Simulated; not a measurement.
## Run report: Ta$_{12}$S, geometry relaxation (part 1 of 2)

The run: geometry relaxation of Ta$_{12}$S (slab, 13 atoms in the cell). Method and program: DFT PBE, scalar-relativistic, plane waves, PAW, PAW set soft_1, no spin polarisation.

The structure derives from an entry of the Crystallography Open Database. The input holds or restrains some coordinates. Forces given for the steps count only the free coordinates. Figures and captions count atoms from 1; the log counts them from 0 in places.

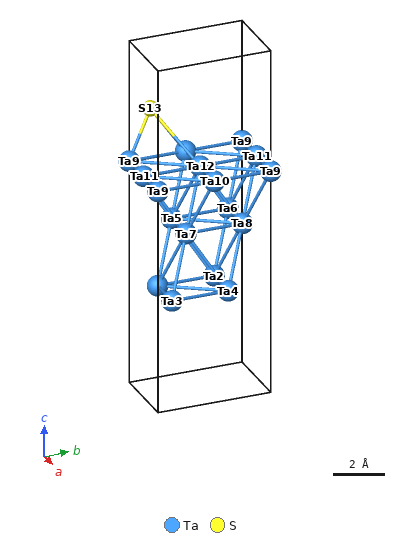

**Figure 1.** The structure as given in the input (ball-and-stick view of the cell of the calculation, with the vacuum cut short, seen slightly off an axis; atoms are numbered from 1 in the order of the input). An atom can appear more than once, as a periodic image. Near neighbours in the periodic cell (some may lie outside the picture): Ta has 9 Ta at 2.96 to 2.99 Å; Ta has 12 Ta at 2.96 to 2.99 Å; Ta has 1 S at 2.29 to 3.11 Å and 9 Ta at 2.96 to 2.99 Å; S has 3 Ta at 2.29 to 3.11 Å.

The input:
```yaml
crystal:
  lattice:
    - [5.9723607034, 0.0, 0.0]
    - [-2.9861803517, 5.1722160897, 0.0]
    - [0.0, 0.0, 20.3075820724]
  atoms:
    - { symbol: Ta, position: [0.3333333333, 0.1666666667, 0.1969707662] }
    - { symbol: Ta, position: [0.3333333333, 0.6666666667, 0.1969707662] }
    - { symbol: Ta, position: [0.8333333333, 0.1666666667, 0.1969707662] }
    - { symbol: Ta, position: [0.8333333333, 0.6666666667, 0.1969707662] }
    - { symbol: Ta, position: [0.1666666667, 0.3333333333, 0.3153261433] }
    - { symbol: Ta, position: [0.1666666667, 0.8333333333, 0.3153261433] }
    - { symbol: Ta, position: [0.6666666667, 0.3333333333, 0.3153261433] }
    - { symbol: Ta, position: [0.6666666667, 0.8333333333, 0.3153261433] }
    - { symbol: Ta, position: [0.0, 0.0, 0.4337090472] }
    - { symbol: Ta, position: [0.0, 0.5, 0.4337090472] }
    - { symbol: Ta, position: [0.5, 0.0, 0.4337090472] }
    - { symbol: Ta, position: [0.5, 0.5, 0.4337090472] }
    - { symbol: S, position: [0.0833333333, 0.1666666667, 0.5381035533] }
basis:
  ecutwfc: 420
kpoints:
  mp_grid: { grid: [6, 6, 1] }
hamiltonian:
  xc: pbe
  pseudopotentials: { kind: paw, paw: { folder: soft_1 } }
scf:
  occupations: { method: gaussian, width: 0.1 }
output:
  forces: true
  eigenvalues: true
relax:
  adjacent_minimum: "off"
  f_tol: 0.025
  max_steps: 16
  constraints:
    - { sites: [0, 1, 2, 3, 4, 5, 6, 7, 8, 9, 10, 11] }
    - { sites: [12], fix: xy }
efield:
  axis: 3
  dipole_correction: true
  ramp_width: 0.04
```

Command:
```bash
dft run input.yaml --threads 4 --pin off --max-ram 12288MiB --backend cpu --events-out ev --progress --plain --runs-dir out
```

Log:
```
Engine: dft, aarch64-unknown-linux-gnu
Pseudopotentials: kind: paw
Pseudopotential: Ta, paw, valence charge 13, recommended cutoff 420 eV (normal), [file]
Pseudopotential: S, paw, valence charge 6, recommended cutoff 420 eV (normal), [file]
Functional definition: PBE
  parameter kappa = 0.804
  parameter beta = 0.06672455060314922
  exchange = pbe_x(kappa = kappa, mu = beta*pi^2/3)
  correlation = pbe_c(beta = beta)
Crystal: 13 atoms, lattice volume = 627.308 Å³
Basis set: ecut = 420 eV, 12187 PW (Γ), exchange–correlation on 80×80×288 points (8 copies of the dense FFT grid, shifted against one another)
Bands: 98, of which v1, the nominal top of the filled ones, is band 81 counted from 1 (80 counted from 0)
Symmetry: 2 space group operations
Space group: Cm (ITA 8), of the structure as read, at distance tolerance 8.6e-5 Å
k-points: 13 of 36 (time reversal used)
Non-local potential: Ta, projectors of the file, l = 0: 3, l = 1: 2, l = 2: 2, l = 3: 1
Non-local potential: S, projectors of the file, l = 0: 2, l = 1: 2, l = 2: 1
PAW form: soft (Blöchl's): semilocal exchange-correlation on the pseudo side does not see the compensation charge
PAW one-centre angular grid: Ta, 590 points (default); XC on 64 Gauss nodes
PAW one-centre angular grid: S, 110 points (default); XC on 64 Gauss nodes
Initial density: superposition of atomic densities (neutral atoms: chi_scale 0, normalization atom)
Initial wavefunctions: pseudopotential atomic-orbital guess
Functional: x = pbe(κ = 0.804, μ = 0.2195149727645171), c = pbe(β = 0.06672455060314922)
SCF iter   1: F=—  HF=-120097.712473 eV  |F-HF|=—  |Δ(HF+E_count)|=         —  Δρ=3.81e-2  dr2=7.21e1  ethr=3.10e-3  p=-0.000 e·Å  D=-8.20e-7 V/Å  ΔV_dip=0.00 eV  dr2_dipole=1.50e0  V_vac-E_F(+/−)=6.94/6.94 eV  ⟨swp⟩=9.7  Hψ=6170  notcnv=0
efield: sawtooth ramp at fractional position 0.8475 (placed from the atoms, in the widest stretch of the axis that holds none; the zero of the levels goes with the place), width 0.0400; the density the first Hamiltonian is built on has a dipole p = -0.000 e·Å; the dipole correction subtracts the counter field D = -8.20e-7 V/Å, which shifts the + side's vacuum level by +0.00 eV against the − side's; the planar-averaged density in the ramp window peaks in size at 5.2e-6 e/Å³
preconditioner: auto → LDOS  [metal: Δε(μ)=0.005 eV  Ē_g=3.981 eV  σ=0.100 eV  W_gap=0.03  n_scr=98 (ndim 8)  ℏωp=12.0 eV  f_vac=0.512  D(μ)=14.54/eV (n_scr^D=78)  β→1.0]
SCF iter   2: F=—  HF=-120093.197240 eV  |F-HF|=—  |Δ(HF+E_count)|=    4.52e0  Δρ=2.53e-2  dr2=3.19e1  ethr=3.10e-3  p=-0.083 e·Å  D=-2.39e-2 V/Å  ΔV_dip=0.49 eV  dr2_dipole=1.23e0  V_vac-E_F(+/−)=3.88/3.39 eV  ⟨swp⟩=4.3  Hψ=3136  notcnv=0  defer=70
SCF iter   3: F=—  HF=-120091.078939 eV  |F-HF|=—  |Δ(HF+E_count)|=    2.12e0  Δρ=6.22e-3  dr2=8.42e-1  ethr=3.10e-3  p=-0.047 e·Å  D=-1.35e-2 V/Å  ΔV_dip=0.27 eV  dr2_dipole=6.28e-2  V_vac-E_F(+/−)=5.30/5.03 eV  ⟨swp⟩=3.6  Hψ=2765  notcnv=0  defer=70
SCF iter   4: F=—  HF=-120091.036472 eV  |F-HF|=—  |Δ(HF+E_count)|=   4.25e-2  Δρ=2.28e-3  dr2=1.35e-1  ethr=5.20e-4  p=-0.049 e·Å  D=-1.42e-2 V/Å  ΔV_dip=0.29 eV  dr2_dipole=2.66e-2  V_vac-E_F(+/−)=5.01/4.73 eV  ⟨swp⟩=2.5  Hψ=2032  notcnv=0  defer=66
SCF iter   5: F=—  HF=-120091.033812 eV  |F-HF|=—  |Δ(HF+E_count)|=   2.66e-3  Δρ=8.63e-4  dr2=7.80e-3  ethr=8.33e-5  p=-0.050 e·Å  D=-1.45e-2 V/Å  ΔV_dip=0.29 eV  dr2_dipole=3.32e-4  V_vac-E_F(+/−)=5.00/4.70 eV  ⟨swp⟩=2.0  Hψ=1671  notcnv=0  defer=66
SCF iter   6: F=—  HF=-120091.034082 eV  |F-HF|=—  |Δ(HF+E_count)|=   2.70e-4  Δρ=2.91e-4  dr2=1.70e-3  ethr=4.81e-6  p=-0.055 e·Å  D=-1.59e-2 V/Å  ΔV_dip=0.32 eV  dr2_dipole=8.26e-4  V_vac-E_F(+/−)=5.00/4.68 eV  ⟨swp⟩=3.2  Hψ=2566  notcnv=0  defer=66
SCF iter   7: F=—  HF=-120091.034291 eV  |F-HF|=—  |Δ(HF+E_count)|=   2.09e-4  Δρ=1.34e-4  dr2=1.49e-4  ethr=1.05e-6  p=-0.058 e·Å  D=-1.68e-2 V/Å  ΔV_dip=0.34 eV  dr2_dipole=3.14e-5  V_vac-E_F(+/−)=5.00/4.66 eV  ⟨swp⟩=1.2  Hψ=1238  notcnv=0  defer=66
SCF iter   8: F=—  HF=-120091.034354 eV  |F-HF|=—  |Δ(HF+E_count)|=   6.31e-5  Δρ=3.73e-5  dr2=4.40e-5  ethr=9.21e-8  p=-0.061 e·Å  D=-1.75e-2 V/Å  ΔV_dip=0.36 eV  dr2_dipole=9.69e-6  V_vac-E_F(+/−)=5.00/4.65 eV  ⟨swp⟩=2.2  Hψ=1698  notcnv=0  defer=66
SCF iter   9: F=-120091.034352 eV  HF=-120091.034356 eV  |F-HF|=4.44e-6  |Δ(HF+E_count)|=   2.02e-6  Δρ=1.24e-5  dr2=5.23e-6  ethr=9.65e-9  p=-0.061 e·Å  D=-1.76e-2 V/Å  ΔV_dip=0.36 eV  dr2_dipole=8.64e-7  V_vac-E_F(+/−)=5.00/4.65 eV  ⟨swp⟩=17.8  Hψ=6157  notcnv=0
SCF 1 converged in 9 iterations: F = -120091.034352 eV  dr2 = 5.23e-6
  greatest PAW one-centre occupation: 0.999 electrons in one spin orbital (limit 2), on the Ta atom at site 6 (counted from 0), in its partial waves of l = 0
relax step   1: F+E_penalty+E_count = -120091.03435194 eV  Δ(F+E_penalty+E_count) = +0.000e0 eV  max|allowed force component| = 9.129e-1 eV/Å  Δτ_max = 0.0000 Å  (9 SCF iters, dr2 threshold 1.56e-5 eV, accepted)
Initial density: handed on by an earlier stage of this run
Initial wavefunctions: those handed on with the density
iter 1 solved again at ethr=3.11e-5 eV; its pass at ethr=3.10e-3 eV (dr2=5.03e-2 eV) is discarded
SCF iter   1: F=—  HF=-120091.067434 eV  |F-HF|=—  |Δ(HF+E_count)|=         —  Δρ=1.85e-3  dr2=5.53e-2  ethr=3.11e-5  p=-0.061 e·Å  D=-1.76e-2 V/Å  ΔV_dip=0.36 eV  dr2_dipole=1.85e-4  V_vac-E_F(+/−)=5.00/4.65 eV  ⟨swp⟩=2.5  Hψ=3624  notcnv=0  defer=66
efield: sawtooth ramp at fractional position 0.8475 (handed on by an earlier solve), width 0.0400; the density the first Hamiltonian is built on has a dipole p = -0.061 e·Å; the dipole correction subtracts the counter field D = -1.76e-2 V/Å, which shifts the + side's vacuum level by +0.36 eV against the − side's; the planar-averaged density in the ramp window peaks in size at 7.1e-6 e/Å³
preconditioner: auto → LDOS  [metal: Δε(μ)=0.016 eV  Ē_g=3.687 eV  σ=0.100 eV  W_gap=0.09  n_scr=98 (ndim 8)  ℏωp=12.0 eV  f_vac=0.523  D(μ)=20.61/eV (n_scr^D=140)  β→1.0]
SCF iter   2: F=—  HF=-120091.061461 eV  |F-HF|=—  |Δ(HF+E_count)|=   5.97e-3  Δρ=1.00e-3  dr2=1.56e-2  ethr=3.11e-5  p=-0.035 e·Å  D=-1.01e-2 V/Å  ΔV_dip=0.20 eV  dr2_dipole=1.25e-5  V_vac-E_F(+/−)=4.85/4.65 eV  ⟨swp⟩=3.0  Hψ=1868  notcnv=0  defer=66
SCF iter   3: F=—  HF=-120091.058417 eV  |F-HF|=—  |Δ(HF+E_count)|=   3.04e-3  Δρ=2.22e-4  dr2=8.42e-4  ethr=9.61e-6  p=-0.044 e·Å  D=-1.28e-2 V/Å  ΔV_dip=0.26 eV  dr2_dipole=2.66e-6  V_vac-E_F(+/−)=4.91/4.65 eV  ⟨swp⟩=3.0  Hψ=1977  notcnv=0  defer=66
SCF iter   4: F=—  HF=-120091.058237 eV  |F-HF|=—  |Δ(HF+E_count)|=   1.80e-4  Δρ=4.30e-5  dr2=4.17e-5  ethr=5.20e-7  p=-0.042 e·Å  D=-1.22e-2 V/Å  ΔV_dip=0.25 eV  dr2_dipole=5.73e-6  V_vac-E_F(+/−)=4.89/4.65 eV  ⟨swp⟩=3.0  Hψ=2233  notcnv=0  defer=66
SCF iter   5: F=-120091.058241 eV  HF=-120091.058242 eV  |F-HF|=1.07e-6  |Δ(HF+E_count)|=   4.77e-6  Δρ=1.55e-5  dr2=3.40e-6  ethr=2.57e-8  p=-0.042 e·Å  D=-1.22e-2 V/Å  ΔV_dip=0.25 eV  dr2_dipole=5.87e-7  V_vac-E_F(+/−)=4.89/4.65 eV  ⟨swp⟩=14.5  Hψ=5393  notcnv=0
SCF 2 converged in 5 iterations: F = -120091.058241 eV  dr2 = 3.40e-6
relax step   2: F+E_penalty+E_count = -120091.05824055 eV  Δ(F+E_penalty+E_count) = -2.389e-2 eV  max|allowed force component| = 3.090e-1 eV/Å  Δτ_max = 0.0727 Å  (5 SCF iters, dr2 threshold 5.21e-5 eV, accepted)
SCF iter   1: F=—  HF=-120091.060819 eV  |F-HF|=—  |Δ(HF+E_count)|=         —  Δρ=4.48e-4  dr2=3.24e-3  ethr=1.84e-5  p=-0.042 e·Å  D=-1.22e-2 V/Å  ΔV_dip=0.25 eV  dr2_dipole=5.21e-6  V_vac-E_F(+/−)=4.89/4.65 eV  ⟨swp⟩=2.4  Hψ=2021  notcnv=0  defer=4
efield: sawtooth ramp at fractional position 0.8475 (handed on by an earlier solve), width 0.0400; the density the first Hamiltonian is built on has a dipole p = -0.042 e·Å; the dipole correction subtracts the counter field D = -1.22e-2 V/Å, which shifts the + side's vacuum level by +0.25 eV against the − side's; the planar-averaged density in the ramp window peaks in size at 7.0e-6 e/Å³
preconditioner: auto → LDOS  [metal: Δε(μ)=0.016 eV  Ē_g=3.684 eV  σ=0.100 eV  W_gap=0.09  n_scr=98 (ndim 8)  ℏωp=12.0 eV  f_vac=0.523  D(μ)=20.75/eV (n_scr^D=152)  β→1.0]
SCF iter   2: F=—  HF=-120091.060968 eV  |F-HF|=—  |Δ(HF+E_count)|=   1.49e-4  Δρ=2.37e-4  dr2=8.72e-4  ethr=2.00e-6  p=-0.048 e·Å  D=-1.38e-2 V/Å  ΔV_dip=0.28 eV  dr2_dipole=1.61e-7  V_vac-E_F(+/−)=4.93/4.65 eV  ⟨swp⟩=3.0  Hψ=2192  notcnv=0  defer=4
SCF iter   3: F=—  HF=-120091.060810 eV  |F-HF|=—  |Δ(HF+E_count)|=   1.58e-4  Δρ=5.24e-5  dr2=4.33e-5  ethr=5.39e-7  p=-0.046 e·Å  D=-1.32e-2 V/Å  ΔV_dip=0.27 eV  dr2_dipole=5.14e-7  V_vac-E_F(+/−)=4.91/4.65 eV  ⟨swp⟩=2.8  Hψ=1932  notcnv=0  defer=4
SCF iter   4: F=-120091.060799 eV  HF=-120091.060800 eV  |F-HF|=9.10e-7  |Δ(HF+E_count)|=   9.42e-6  Δρ=1.01e-5  dr2=1.92e-6  ethr=3.68e-9  p=-0.046 e·Å  D=-1.34e-2 V/Å  ΔV_dip=0.27 eV  dr2_dipole=1.01e-7  V_vac-E_F(+/−)=4.92/4.65 eV  ⟨swp⟩=13.5  Hψ=6390  notcnv=0
SCF 3 converged in 4 iterations: F = -120091.060799 eV  dr2 = 1.92e-6
relax step   3: F+E_penalty+E_count = -120091.06079931 eV  Δ(F+E_penalty+E_count) = -2.559e-3 eV  max|allowed force component| = 2.718e-3 eV/Å  Δτ_max = 0.0169 Å  (4 SCF iters, dr2 threshold 5.97e-6 eV, accepted)
iter 1 solved again at ethr=1.20e-9 eV; its pass at ethr=3.10e-3 eV (dr2=1.94e-6 eV) is discarded
SCF iter   1: F=—  HF=-120091.060778 eV  |F-HF|=—  |Δ(HF+E_count)|=         —  Δρ=1.01e-5  dr2=1.94e-6  ethr=1.20e-9  p=-0.046 e·Å  D=-1.34e-2 V/Å  ΔV_dip=0.27 eV  dr2_dipole=1.06e-7  V_vac-E_F(+/−)=4.92/4.65 eV  ⟨swp⟩=1.0  Hψ=3042  notcnv=0
efield: sawtooth ramp at fractional position 0.8475 (handed on by an earlier solve), width 0.0400; the density the first Hamiltonian is built on has a dipole p = -0.046 e·Å; the dipole correction subtracts the counter field D = -1.34e-2 V/Å, which shifts the + side's vacuum level by +0.27 eV against the − side's; the planar-averaged density in the ramp window peaks in size at 7.0e-6 e/Å³
preconditioner: auto → LDOS  [metal: Δε(μ)=0.016 eV  Ē_g=3.683 eV  σ=0.100 eV  W_gap=0.09  n_scr=98 (ndim 8)  ℏωp=12.0 eV  f_vac=0.523  D(μ)=20.74/eV (n_scr^D=152)  β→1.0]
SCF iter   2: F=—  HF=-120091.060801 eV  |F-HF|=—  |Δ(HF+E_count)|=   2.30e-5  Δρ=3.95e-6  dr2=1.76e-7  ethr=1.20e-9  p=-0.046 e·Å  D=-1.34e-2 V/Å  ΔV_dip=0.27 eV  dr2_dipole=7.83e-9  V_vac-E_F(+/−)=4.92/4.65 eV  ⟨swp⟩=2.0  Hψ=1626  notcnv=0
SCF iter   3: F=—  HF=-120091.060801 eV  |F-HF|=—  |Δ(HF+E_count)|=   8.57e-8  Δρ=2.35e-6  dr2=1.19e-7  ethr=6.17e-11  p=-0.046 e·Å  D=-1.34e-2 V/Å  ΔV_dip=0.27 eV  dr2_dipole=8.85e-9  V_vac-E_F(+/−)=4.92/4.65 eV  ⟨swp⟩=5.4  Hψ=4846  notcnv=0
SCF iter   4: F=-120091.060801 eV  HF=-120091.060801 eV  |F-HF|=9.90e-10  |Δ(HF+E_count)|=   3.02e-8  Δρ=3.44e-7  dr2=1.11e-9  ethr=6.17e-11  p=-0.046 e·Å  D=-1.34e-2 V/Å  ΔV_dip=0.27 eV  dr2_dipole=8.12e-11  V_vac-E_F(+/−)=4.92/4.65 eV  ⟨swp⟩=4.2  Hψ=3744  notcnv=0
SCF 4 converged in 4 iterations: F = -120091.060801 eV  dr2 = 1.11e-9
relax step   4: F+E_penalty+E_count = -120091.06080080 eV  Δ(F+E_penalty+E_count) = -1.490e-6 eV  max|allowed force component| = 3.332e-3 eV/Å  Δτ_max = 0.0000 Å  (4 SCF iters, accepted)
```

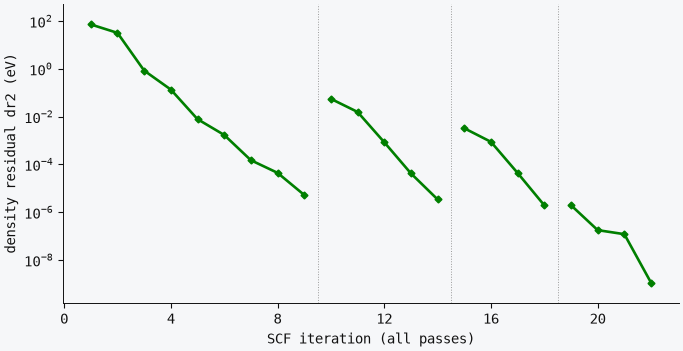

**Figure 2.** Convergence of the self-consistent field: density residual dr2 against the SCF iteration. The dotted lines part the SCF passes of the relaxation: geometry steps, rejected trials and re-solves on a re-selected basis. The passes take 9, 5, 4 and 4 iterations.

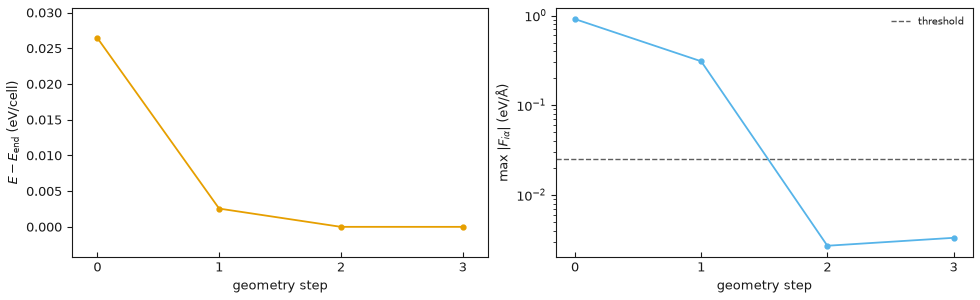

**Figure 3.** Progress of the restrained relaxation, step by step (the first geometry is step 0 here and step 1 in the log).

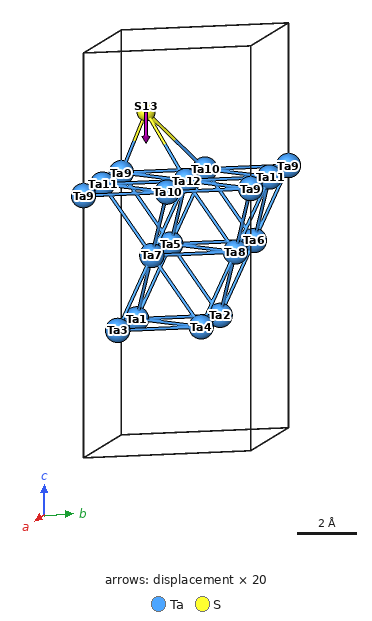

**Figure 4.** The starting structure with the displacements as pink arrows, magnified 20 times (ball-and-stick view of the cell of the calculation, with the vacuum cut short, seen slightly off an axis). After 3 geometry steps the energy has fallen by 26.4 meV per cell of the calculation. The largest force component goes from 0.91 to 0.0033 eV/Å. S13 moves most: 0.056 Å. Ta stays in place. The cell doesn't change. Distances before and after: Ta9–S13 2.289 → 2.237 Å, Ta10–S13 3.114 → 3.076 Å. (Atoms are counted from 1 in the order of the input.)

```
SCF converged after 4 iterations
Free energy (F): -120091.060801 eV
Harris-Foulkes:  -120091.060801 eV  (|F-HF|=9.90e-10)
Internal energy: -120090.957128 eV  (E = F + TS)
E sigma→0 (E₀):  -120091.008965 eV
Entropy (-TS):   -0.103673 eV (-7.975 meV/atom)
Fermi energy:    3.920628 eV
Dipole field:    D = -0.013405 V/Å  (p = -0.046472 e·Å, saw-weighted, corrected)
Work function:   Φ+ = 4.9182 eV   Φ− = 4.6459 eV
Levels:          The Fermi level and band energies are counted from a zero that moves with the ramp; work functions are not
```

Timing: the PBE relaxation behind this (13 atoms in its input) took 2.6 min of wall time on 4 threads of Arm Neoverse N1, with a peak memory of 1.7 GiB. The host was shared, so the time is rough. The program was a development build.
